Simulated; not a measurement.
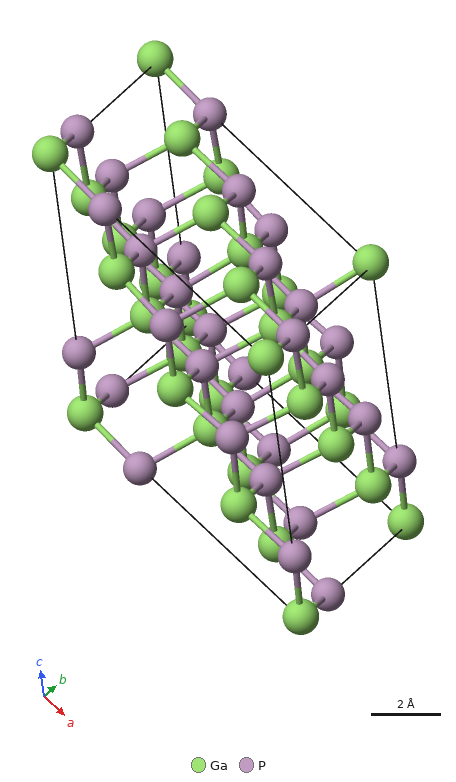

The starting structure (ball-and-stick view of the cell of the calculation, seen slightly off an axis). Near neighbours in the crystal (not all of them lie inside the picture): Ga has 4 P at 2.24 to 2.51 Å; P has 4 Ga at 2.24 to 2.51 Å.

## Run report: GaP, geometry relaxation (part 1 of 3)

- system: GaP (32 atoms in the cell)
- method: DFT PBE, scalar-relativistic, plane waves, PAW, no spin polarisation

The structure derives from a Materials Project entry. It belongs to a series of runs on one base structure; here: the perfect supercell shaken and relaxed.

Input
```yaml
crystal:
  lattice:
    - [-5.5051169637, -5.5051169637, 5.5051169637]
    - [5.5051169637, 5.5051169637, 5.5051169637]
    - [-5.5051169637, 5.5051169637, -5.5051169637]
  atoms:
    - { symbol: Ga, position: [0.247065458, 0.5064921715, 0.2518266431] }
    - { symbol: Ga, position: [0.5005726817, 0.4879688931, -0.0009141492] }
    - { symbol: Ga, position: [0.2447679518, 0.7397744355, -0.0066863331] }
    - { symbol: Ga, position: [0.758328163, 0.5080683962, 0.7547575303] }
    - { symbol: Ga, position: [0.4956962325, 0.7474015839, 0.7536308958] }
    - { symbol: Ga, position: [0.2599061718, 0.0067518842, 0.7606503157] }
    - { symbol: Ga, position: [-0.0031677319, 0.4944024356, 0.494843631] }
    - { symbol: Ga, position: [0.7381936589, 0.7417459815, 0.4964521728] }
    - { symbol: Ga, position: [0.4917500043, -0.0006846758, 0.4934880316] }
    - { symbol: Ga, position: [0.2451691461, 0.2471071978, 0.492201911] }
    - { symbol: Ga, position: [0.0024105676, 0.7531710813, 0.2460839132] }
    - { symbol: Ga, position: [0.7449436255, 0.0015689081, 0.2440004737] }
    - { symbol: Ga, position: [0.4975505815, 0.2506729462, 0.2519849121] }
    - { symbol: Ga, position: [-0.0066192575, 0.0036692407, 0.0063314554] }
    - { symbol: Ga, position: [0.7542179688, 0.2593683095, 0.004915036] }
    - { symbol: Ga, position: [0.0093042611, 0.2591456431, 0.7552278324] }
    - { symbol: P, position: [0.0011791035, 0.2470132491, 0.0091172317] }
    - { symbol: P, position: [0.2515614236, 0.2491974757, 0.7467842912] }
    - { symbol: P, position: [-0.0027124107, 0.4982044271, 0.7435330971] }
    - { symbol: P, position: [0.4974582426, 0.2444169502, 0.4960170502] }
    - { symbol: P, position: [0.2515062666, 0.5046756456, 0.4952798386] }
    - { symbol: P, position: [0.0044616686, 0.7554994935, 0.5036910554] }
    - { symbol: P, position: [0.7525033169, 0.2494319423, 0.2551668883] }
    - { symbol: P, position: [0.5002000316, 0.4971090294, 0.2471007636] }
    - { symbol: P, position: [0.2489180778, 0.7511910446, 0.2530522209] }
    - { symbol: P, position: [0.0039068816, 0.0031033024, 0.2475757267] }
    - { symbol: P, position: [0.7515037801, 0.4936809919, -0.0011200417] }
    - { symbol: P, position: [0.5036053575, 0.7482149871, -0.0082514281] }
    - { symbol: P, position: [0.2480477164, -0.0019216654, -0.0053210129] }
    - { symbol: P, position: [0.7543818663, 0.7439684029, 0.7467568731] }
    - { symbol: P, position: [0.4933179101, -0.0054959502, 0.7413007086] }
    - { symbol: P, position: [0.7544945995, 0.0060122494, 0.5093402338] }
basis:
  ecutwfc: 420
  xc_grid: 2
kpoints:
  mp_grid: { grid: [2, 2, 2], shift: [0.5, 0.5, 0.5] }
hamiltonian:
  xc: pbe
scf:
  occupations: { method: gaussian, width: 0.02 }
output:
  forces: true
  stress: false
  eigenvalues: true
relax:
  adjacent_minimum: "off"
  f_tol: 0.03
  max_steps: 25
```

Run as:
```bash
dft run input.yaml --threads 8 --pin off --max-ram 16384MiB --backend cpu --events-out ev --progress --plain --runs-dir out
```

Log
```
Engine: dft, aarch64-unknown-linux-gnu
Pseudopotentials: kind: paw
Pseudopotential: Ga, paw, valence charge 13, recommended cutoff 420 eV (normal), Ga.paw
Pseudopotential: P, paw, valence charge 5, recommended cutoff 420 eV (normal), P.paw
Functional definition: PBE
  parameter kappa = 0.804
  parameter beta = 0.06672455060314922
  exchange = pbe_x(kappa = kappa, mu = beta*pi^2/3)
  correlation = pbe_c(beta = beta)
Crystal: 32 atoms, lattice volume = 667.359 Å³
Basis set: ecut = 420 eV, 13067 PW (Γ), exchange–correlation on 128×128×128 points (8 copies of the dense FFT grid, shifted against one another)
Bands: 176, of which v1, the nominal top of the filled ones, is band 144 counted from 1 (143 counted from 0)
Symmetry: 1 space group operations
Space group: P1 (ITA 1), of the structure as read, at distance tolerance 8.7e-5 Å
k-points: 4 of 8 (time reversal used)
Non-local potential: Ga, projectors of the file, l = 0: 2, l = 1: 2, l = 2: 3, l = 3: 1
Non-local potential: P, projectors of the file, l = 0: 2, l = 1: 2, l = 2: 2
PAW form: soft (Blöchl's): semilocal exchange-correlation on the pseudo side does not see the compensation charge
PAW one-centre angular grid: Ga, 590 points (default); XC on 64 Gauss nodes
PAW one-centre angular grid: P, 110 points (default); XC on 64 Gauss nodes
Initial density: superposition of atomic densities (neutral atoms: chi_scale 0, normalization atom), corrected by the library's trained network
Initial wavefunctions: pseudopotential atomic-orbital guess
Functional: x = pbe(κ = 0.804, μ = 0.2195149727645171), c = pbe(β = 0.06672455060314922)
SCF iter   1: F=—  HF=-72631.948432 eV  |F-HF|=—  |Δ(HF+E_count)|=         —  Δρ=1.35e-3  dr2=1.95e-2  ethr=1.77e-3  ⟨swp⟩=8.0  Hψ=2945  notcnv=0
preconditioner: auto → Resta (q_TF=auto, 2.372 Å⁻¹)  ε∞=4.1  [insulator: Δε(μ)=2.064 eV  Ē_g=13.806 eV  σ=0.020 eV  W_gap=1.00  n_scr=140 (ndim 8)  ℏωp=24.4 eV  f_vac=0.016  D(μ)=0.00/eV (n_scr^D=0)  ε∞_Penn≈4.1]
SCF iter   2: F=—  HF=-72631.914015 eV  |F-HF|=—  |Δ(HF+E_count)|=   3.44e-2  Δρ=9.70e-4  dr2=6.13e-3  ethr=6.77e-6  ⟨swp⟩=3.0  Hψ=1555  notcnv=0  defer=105
SCF iter   3: F=—  HF=-72631.913580 eV  |F-HF|=—  |Δ(HF+E_count)|=   4.36e-4  Δρ=3.94e-4  dr2=1.73e-3  ethr=2.13e-6  ⟨swp⟩=2.0  Hψ=919  notcnv=0  defer=105
SCF iter   4: F=—  HF=-72631.914233 eV  |F-HF|=—  |Δ(HF+E_count)|=   6.53e-4  Δρ=1.74e-4  dr2=1.87e-4  ethr=6.00e-7  ⟨swp⟩=2.0  Hψ=855  notcnv=0  defer=105
SCF iter   5: F=—  HF=-72631.914409 eV  |F-HF|=—  |Δ(HF+E_count)|=   1.76e-4  Δρ=4.30e-5  dr2=2.02e-5  ethr=6.48e-8  ⟨swp⟩=2.0  Hψ=1175  notcnv=0  defer=105
SCF iter   6: F=-72631.914441 eV  HF=-72631.914443 eV  |F-HF|=1.22e-6  |Δ(HF+E_count)|=   3.35e-5  Δρ=1.65e-5  dr2=2.17e-6  ethr=7.00e-9  ⟨swp⟩=11.8  Hψ=3169  notcnv=0
SCF 1 converged in 6 iterations: F = -72631.914441 eV  dr2 = 2.17e-6
  greatest PAW one-centre occupation: 0.994 electrons in one spin orbital (limit 2), on the Ga atom at site 11 (counted from 0), in its partial waves of l = 2
relax step   1: F+E_penalty+E_count = -72631.91444139 eV  Δ(F+E_penalty+E_count) = +0.000e0 eV  max|allowed force component| = 1.425e0 eV/Å  Δτ_max = 0.0000 Å  (6 SCF iters, dr2 threshold 2.25e-5 eV, accepted)
Initial density: handed on by an earlier stage of this run
Initial wavefunctions: those handed on with the density
iter 1 solved again at ethr=5.04e-5 eV; its pass at ethr=3.10e-3 eV (dr2=1.45e-1 eV) is discarded
SCF iter   1: F=—  HF=-72632.822509 eV  |F-HF|=—  |Δ(HF+E_count)|=         —  Δρ=6.23e-3  dr2=1.45e-1  ethr=5.04e-5  ⟨swp⟩=2.0  Hψ=2342  notcnv=0  defer=106
preconditioner: auto → Resta (q_TF=auto, 2.372 Å⁻¹)  ε∞=4.1  [insulator: Δε(μ)=2.247 eV  Ē_g=13.830 eV  σ=0.020 eV  W_gap=1.00  n_scr=140 (ndim 8)  ℏωp=24.4 eV  f_vac=0.011  D(μ)=0.00/eV (n_scr^D=0)  ε∞_Penn≈4.1]
SCF iter   2: F=—  HF=-72632.805145 eV  |F-HF|=—  |Δ(HF+E_count)|=   1.74e-2  Δρ=3.25e-3  dr2=3.63e-2  ethr=5.04e-5  ⟨swp⟩=3.2  Hψ=729  notcnv=0  defer=106
SCF iter   3: F=—  HF=-72632.804188 eV  |F-HF|=—  |Δ(HF+E_count)|=   9.57e-4  Δρ=4.52e-4  dr2=1.34e-3  ethr=1.26e-5  ⟨swp⟩=3.5  Hψ=1224  notcnv=0  defer=106
SCF iter   4: F=—  HF=-72632.804215 eV  |F-HF|=—  |Δ(HF+E_count)|=   2.67e-5  Δρ=2.28e-4  dr2=2.74e-4  ethr=4.65e-7  ⟨swp⟩=2.0  Hψ=1228  notcnv=0  defer=106
SCF iter   5: F=—  HF=-72632.804075 eV  |F-HF|=—  |Δ(HF+E_count)|=   1.40e-4  Δρ=6.33e-5  dr2=3.19e-5  ethr=9.51e-8  ⟨swp⟩=2.0  Hψ=1200  notcnv=0  defer=106
SCF iter   6: F=-72632.804099 eV  HF=-72632.804094 eV  |F-HF|=5.25e-6  |Δ(HF+E_count)|=   1.91e-5  Δρ=2.39e-5  dr2=5.01e-6  ethr=1.11e-8  ⟨swp⟩=13.5  Hψ=3464  notcnv=0
SCF 2 converged in 6 iterations: F = -72632.804099 eV  dr2 = 5.01e-6
  greatest PAW one-centre occupation: 0.994 electrons in one spin orbital (limit 2), on the Ga atom at site 4 (counted from 0), in its partial waves of l = 2
relax step   2: F+E_penalty+E_count = -72632.80409936 eV  Δ(F+E_penalty+E_count) = -8.897e-1 eV  max|allowed force component| = 5.577e-1 eV/Å  Δτ_max = 0.1107 Å  (6 SCF iters, dr2 threshold 1.00e-4 eV, accepted)
SCF iter   1: F=—  HF=-72632.937051 eV  |F-HF|=—  |Δ(HF+E_count)|=         —  Δρ=3.92e-3  dr2=4.10e-2  ethr=1.39e-4  ⟨swp⟩=5.0  Hψ=1836  notcnv=0  defer=106
preconditioner: auto → Resta (q_TF=auto, 2.372 Å⁻¹)  ε∞=4.1  [insulator: Δε(μ)=2.303 eV  Ē_g=13.826 eV  σ=0.020 eV  W_gap=1.00  n_scr=140 (ndim 8)  ℏωp=24.4 eV  f_vac=0.011  D(μ)=0.00/eV (n_scr^D=0)  ε∞_Penn≈4.1]
SCF iter   2: F=—  HF=-72632.931912 eV  |F-HF|=—  |Δ(HF+E_count)|=   5.14e-3  Δρ=1.92e-3  dr2=8.43e-3  ethr=1.43e-5  ⟨swp⟩=2.5  Hψ=1196  notcnv=0  defer=106
SCF iter   3: F=—  HF=-72632.932848 eV  |F-HF|=—  |Δ(HF+E_count)|=   9.36e-4  Δρ=2.75e-4  dr2=3.53e-4  ethr=2.93e-6  ⟨swp⟩=2.0  Hψ=1174  notcnv=0  defer=106
SCF iter   4: F=—  HF=-72632.932946 eV  |F-HF|=—  |Δ(HF+E_count)|=   9.85e-5  Δρ=1.25e-4  dr2=7.74e-5  ethr=1.23e-7  ⟨swp⟩=2.0  Hψ=1174  notcnv=0  defer=106
SCF iter   5: F=-72632.932895 eV  HF=-72632.932895 eV  |F-HF|=9.02e-8  |Δ(HF+E_count)|=   5.06e-5  Δρ=3.43e-5  dr2=7.07e-6  ethr=6.75e-9  ⟨swp⟩=14.0  Hψ=3732  notcnv=0
SCF 3 converged in 5 iterations: F = -72632.932895 eV  dr2 = 7.07e-6
relax step   3: F+E_penalty+E_count = -72632.93289545 eV  Δ(F+E_penalty+E_count) = -1.288e-1 eV  max|allowed force component| = 9.719e-3 eV/Å  Δτ_max = 0.0739 Å  (5 SCF iters, dr2 threshold 1.94e-5 eV, accepted)
iter 1 solved again at ethr=2.46e-9 eV; its pass at ethr=3.10e-3 eV (dr2=7.08e-6 eV) is discarded
SCF iter   1: F=—  HF=-72632.932854 eV  |F-HF|=—  |Δ(HF+E_count)|=         —  Δρ=3.43e-5  dr2=7.08e-6  ethr=2.46e-9  ⟨swp⟩=1.0  Hψ=1656  notcnv=0
preconditioner: auto → Resta (q_TF=auto, 2.372 Å⁻¹)  ε∞=4.1  [insulator: Δε(μ)=2.303 eV  Ē_g=13.819 eV  σ=0.020 eV  W_gap=1.00  n_scr=140 (ndim 8)  ℏωp=24.4 eV  f_vac=0.011  D(μ)=0.00/eV (n_scr^D=0)  ε∞_Penn≈4.1]
SCF iter   2: F=—  HF=-72632.932897 eV  |F-HF|=—  |Δ(HF+E_count)|=   4.25e-5  Δρ=1.93e-5  dr2=2.55e-6  ethr=2.46e-9  ⟨swp⟩=2.0  Hψ=1159  notcnv=0
SCF iter   3: F=—  HF=-72632.932898 eV  |F-HF|=—  |Δ(HF+E_count)|=   1.57e-6  Δρ=1.08e-5  dr2=9.62e-7  ethr=8.85e-10  ⟨swp⟩=2.0  Hψ=1058  notcnv=0
SCF iter   4: F=-72632.932899 eV  HF=-72632.932899 eV  |F-HF|=2.66e-8  |Δ(HF+E_count)|=   1.16e-6  Δρ=1.95e-6  dr2=3.15e-8  ethr=3.47e-11  ⟨swp⟩=4.2  Hψ=2986  notcnv=0
SCF 4 converged in 4 iterations: F = -72632.932899 eV  dr2 = 3.15e-8
relax step   4: F+E_penalty+E_count = -72632.93289942 eV  Δ(F+E_penalty+E_count) = -3.964e-6 eV  max|allowed force component| = 9.716e-3 eV/Å  Δτ_max = 0.0000 Å  (4 SCF iters, accepted)
```

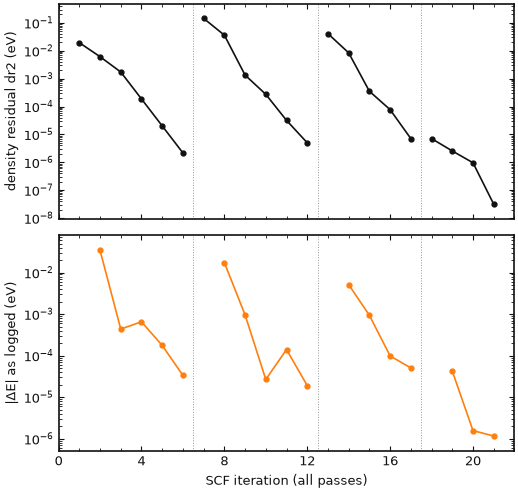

Convergence of the self-consistent field: density residual dr2 and size of the energy change against the SCF iteration. The dotted lines part the SCF passes of the relaxation: geometry steps, rejected trials and re-solves on a re-selected basis. The passes take 6, 6, 5 and 4 iterations.

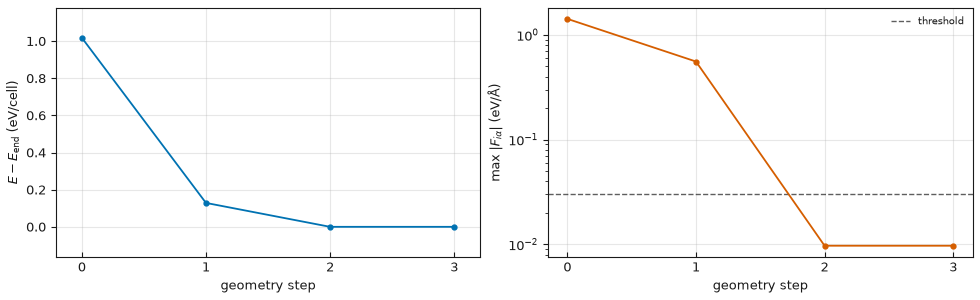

Progress of the relaxation, step by step (the first geometry is step 0 here and step 1 in the log).

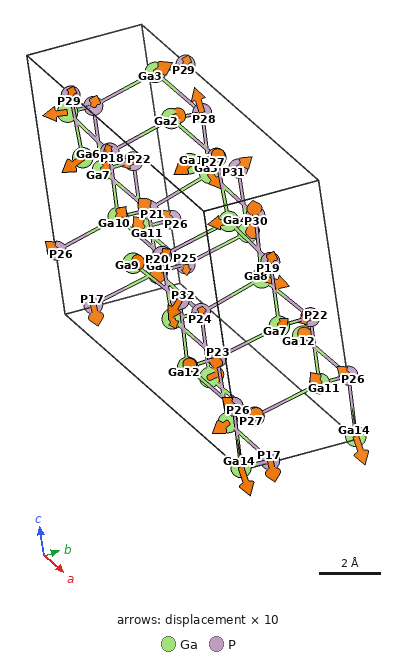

The starting structure with the displacements as orange arrows, magnified 10 times (ball-and-stick view of the cell of the calculation, seen slightly off an axis). The largest moves, 0.11 Å, are those of Ga2 and Ga14. Largest moves by element: Ga 0.11 Å, P 0.10 Å. The cell doesn't change. Among the contacts that change: Ga5–P28 2.244 → 2.382 Å, Ga15–P31 2.509 → 2.384 Å, Ga15–P27 2.263 → 2.383 Å, Ga14–P26 2.271 → 2.384 Å. Among the angles that change: P29–Ga14–P30 103.3° → 109.5°, Ga5–P30–Ga14 104.0° → 109.4°, Ga1–P17–Ga14 114.0° → 109.5°. The space group (tolerance 0.01 Å) goes from P1 (No. 1) to F-43m (No. 216). After 3 geometry steps the energy has fallen by 1.018 eV per cell of the calculation. Largest force component: 1.4 eV/Å at the start, 0.0097 eV/Å at the end. (Atoms are counted from 1 in the order of the input.)

```
SCF converged after 4 iterations
Free energy (F): -72632.932899 eV
Harris-Foulkes:  -72632.932899 eV  (|F-HF|=2.66e-8)
Internal energy: -72632.932899 eV  (E = F + TS)
E sigma→0 (E₀):  -72632.932899 eV
Fermi energy:    7.249381 eV
--- Per-component energies (eV) ---
  E_band       = -1018.621502
  E_kinetic    = 2966.319536
  E_local      = -35527.482343  (includes V_loc(G=0)·N_el)
  E_nonlocal   = 7341.274933
  E_hartree    = 16402.761349
  E_xc         = -2085.051748
  E_vxc        = -1894.650495  (∫ρ·V_xc dr)
  E_paw        = -40936.800168  (= ΣΔE_a)
  E_vpaw       = -6709.604803  (= ΣTr[D̂ρ^β])
  E_aug_tail   = -0.001381  (compensation charges beyond the density's cutoff)
  E_ewald      = -20793.953078
  E_smearing   = -0.000000  (= −TS)
  E_closure    = 0.000000  (closes the sum)
  Σ components = -72632.932899   (vs F -72632.932899, Δ=0.00e0)
--- Forces (eV/Å), atoms counted from 1 ---
  atom   1  Ga     0.00441065    -0.00420053    -0.00038462
  atom   2  Ga     0.00136048     0.00195234     0.00133768
  atom   3  Ga    -0.00269583     0.00420377    -0.00195124
  atom   4  Ga    -0.00218799    -0.00485123    -0.00664749
  atom   5  Ga     0.00971635    -0.00680382     0.00837628
  atom   6  Ga     0.00635261    -0.00398675     0.00050838
  atom   7  Ga    -0.00079272     0.00297113     0.00212112
  atom   8  Ga    -0.00103307     0.00359341     0.00177640
  atom   9  Ga    -0.00260997    -0.00036261     0.00017494
  atom  10  Ga    -0.00191140     0.00617001     0.00003840
  atom  11  Ga     0.00227373     0.00080376     0.00079201
  atom  12  Ga    -0.00092270    -0.00535315    -0.00616169
  atom  13  Ga     0.00301205    -0.00136900     0.00270603
  atom  14  Ga    -0.00236771    -0.00354516    -0.00078887
  atom  15  Ga    -0.00589963    -0.00154475    -0.00866690
  atom  16  Ga     0.00067718     0.00181693     0.00140043
  atom  17  P      0.00175101     0.00081024    -0.00077779
  atom  18  P     -0.00002033     0.00195580    -0.00055631
  atom  19  P      0.00113143     0.00262985     0.00081019
  atom  20  P      0.00195688    -0.00095113    -0.00016241
  atom  21  P      0.00086932    -0.00076538     0.00033921
  atom  22  P     -0.00056013    -0.00183087     0.00147842
  atom  23  P     -0.00204452    -0.00169482    -0.00081578
  atom  24  P     -0.00128252     0.00049187     0.00142482
  atom  25  P     -0.00232299     0.00216597    -0.00161975
  atom  26  P     -0.00149077     0.00217490     0.00093598
  atom  27  P      0.00485044     0.00266192     0.00190875
  atom  28  P     -0.00274822     0.00619991    -0.00105758
  atom  29  P     -0.00279444    -0.00240344    -0.00146150
  atom  30  P     -0.00011629    -0.00049495     0.00195733
  atom  31  P     -0.00114486    -0.00180965    -0.00047402
  atom  32  P     -0.00340510     0.00139315     0.00343007
  max |Σ_I F_I| component: 2.77e-5 eV/Å
--- Band table (eV) ---
  k-point 0: bands = ["-7.8543", "-7.8542", "-7.8541", "-7.8541", "-7.8540", "-7.8540", "-7.8539", "-7.8538", "-7.8538", "-7.8537", "-7.8536", "-7.8536", "-7.8085", "-7.8085", "-7.8085", "-7.8084", "-7.7565", "-7.7565", "-7.7564", "-7.7564", "-7.7563", "-7.7563", "-7.7563", "-7.7562", "-7.7345", "-7.7345", "-7.7344", "-7.7344", "-7.7343", "-7.7343", "-7.7343", "-7.7342", "-7.7342", "-7.7341", "-7.7341", "-7.7341", "-7.7276", "-7.7275", "-7.7275", "-7.7274",
      "-7.7274", "-7.7273", "-7.7273", "-7.7273", "-7.7272", "-7.7272", "-7.7271", "-7.7271", "-7.6922", "-7.6922", "-7.6921", "-7.6920", "-7.6920", "-7.6920", "-7.6919", "-7.6919", "-7.6919", "-7.6918", "-7.6917", "-7.6917", "-7.6780", "-7.6780", "-7.6779", "-7.6779", "-7.6778", "-7.6778", "-7.6776", "-7.6776", "-7.6678", "-7.6678", "-7.6677", "-7.6676", "-7.6676", "-7.6676", "-7.6675", "-7.6675", "-7.6674", "-7.6673", "-7.6673", "-7.6672",
      "-4.8124", "-4.8122", "-4.8117", "-4.8113", "-3.2749", "-3.2748", "-3.2743", "-3.2742", "-3.2740", "-3.2738", "-3.2738", "-3.2736", "-3.2733", "-3.2731", "-3.2728", "-3.2727", "0.7018", "0.7023", "0.7025", "0.7026", "0.7030", "0.7033", "0.7035", "0.7038", "0.7040", "0.7041", "0.7044", "0.7048", "2.9029", "2.9033", "2.9034", "2.9039", "3.5972", "3.5973", "3.5975", "3.5977", "3.5978", "3.5980", "3.5981", "3.5984",
      "3.5984", "3.5987", "3.5989", "3.5990", "4.7613", "4.7614", "4.7616", "4.7619", "4.7621", "4.7623", "4.7624", "4.7627", "4.7628", "4.7630", "4.7632", "4.7634", "6.0785", "6.0789", "6.0792", "6.0794", "6.0795", "6.0799", "6.0800", "6.0803", "8.7664", "8.7669", "8.7670", "8.7674", "9.1819", "9.1824", "9.1827", "9.1828", "9.1829", "9.1830", "9.1834", "9.1838", "9.1840", "9.1843", "9.1845", "9.1848",
      "11.4369", "11.4372", "11.4374", "11.4376", "11.4378", "11.4379", "11.4381", "11.4383", "11.5603", "11.5605", "11.5613", "11.5619", "11.5629", "11.5635", "11.5636", "11.5639"]
```

Time and hardware: the PBE relaxation behind this (32 atoms in its input) took 44 s of wall time on 8 threads of Arm Neoverse V2, with a peak memory of 2.3 GiB. The host was shared with other jobs. The program was a development build.
